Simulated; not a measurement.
The system is LaNiC2 (Amm2), space group Amm2.

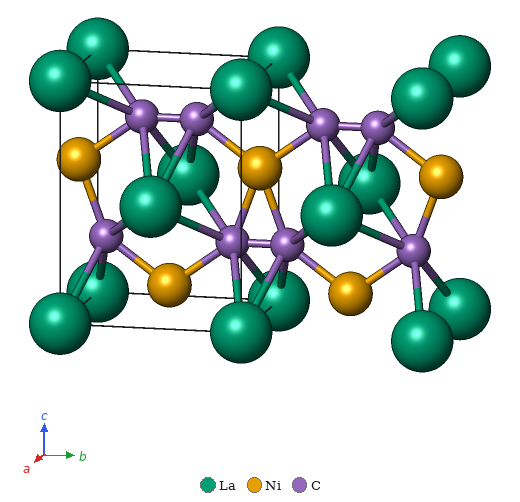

The structure (lanthanum teal, nickel orange, carbon purple). 1×2×1 conventional cells are drawn. Some periodic images of atoms are drawn too.

```xyz
4
Lattice="3.9499 0.0000 0.0000 0.0000 2.2636 3.0156 0.0000 -2.2636 3.0156" Properties=species:S:1:pos:R:3 pbc="T T T"
La    0.0000    0.0000    0.0064
Ni    1.9750    0.0000    3.6889
C     1.9750    0.6827    1.8163
C     1.9750   -0.6827    1.8163
```

Method: DFT PBEsol, scalar-relativistic, plane waves, PAW. Run with cutoff 420 eV, 8×9×9 k-mesh, Methfessel-Paxton occupations, smearing width 0.2 eV, 12×12×12 scattering mesh, 2×3×3 q-mesh. This run has no spin polarisation, although Ni can carry a moment. The resistivity is not converged: the component that moves most changes by 13 % between the two finest meshes at 300 K.

Q: Predict the Eliashberg function α²F against phonon energy.

λ = 2∫α²F(ω)/ω dω weights soft modes most: the lower half of the spectrum holds 92 % of the area but 98 % of λ. The coupling constant from the curve is λ = 0.84; modes below 33.8 meV give half. The most distinct maxima of the Eliashberg function α²F (α²F) lie at 12.6, 35.2, 39.2, 61.7 and 163.9 meV, the highest at 39.2 meV.

The Eliashberg function α²F has structure finer than the step of the table below, so its rows give means over 10 meV, whole bins alone (the curve runs from 0.664 to 169 meV). Peaks (meV: height): α²F 12.6: 0.212, 20.6: 0.183, 35.2: 0.598, 39.2: 0.918, 61.7: 0.612, 163.9: 0.302; α²F tr 12.6: 0.218, 20.6: 0.186, 35.2: 0.567, 39.2: 0.918, 61.7: 0.565, 163.9: 0.315.

Eliashberg function α²F against phonon energy; means over each step:

```csv
phonon energy (meV),α²F,α²F tr
10,0.139,0.142
20,0.110,0.118
30,0.133,0.146
40,0.490,0.450
50,0.00871,0.00698
60,0.271,0.257
70,0.0808,0.0820
80,0,0
90,0,0
100,0,0
110,0,0
120,0,0
130,0,0
140,0,0
150,0,0
160,0.0691,0.0769
```

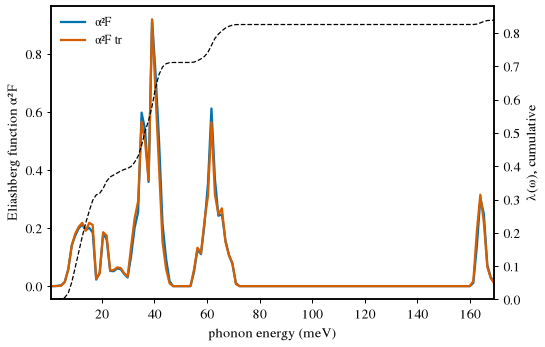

Eliashberg function α²F, plotted against phonon energy. The dashed line is the running λ.

Measured cost of this study's runs, whether or not they are used above (PBEsol, LaNiC2, 4 atoms, cutoff 420 eV), all on 1 × NVIDIA GB200 with 16 threads of Arm Neoverse V2, shared host:

| run | k-mesh | q-mesh | dense mesh | runs | wall time |
| --- | --- | --- | --- | --- | --- |
| SCF | 4×6×6 | – | – | 1 | 1.8 s |
| cell relaxation | 8×8×8 | – | – | 2 | 6.4 to 6.6 s each |
| DFPT phonons and electron-phonon coupling | 8×9×9 | 2×3×3 | 12×12×12 | 1 | 52 s |
| DFPT phonons and electron-phonon coupling | 9×12×12 | 3×4×4 | 16×16×16 | 1 | 2.5 min |

[Logs are printed without paths, hosts, clocks, repeated set-up lines and the standing remarks that a program may print on its own settings, such as how far it seeks lower states.]

[Hosts, paths, dates, database ids (printed as entryN), source tags and the programs' standing remarks are cut or masked in the printed files.]
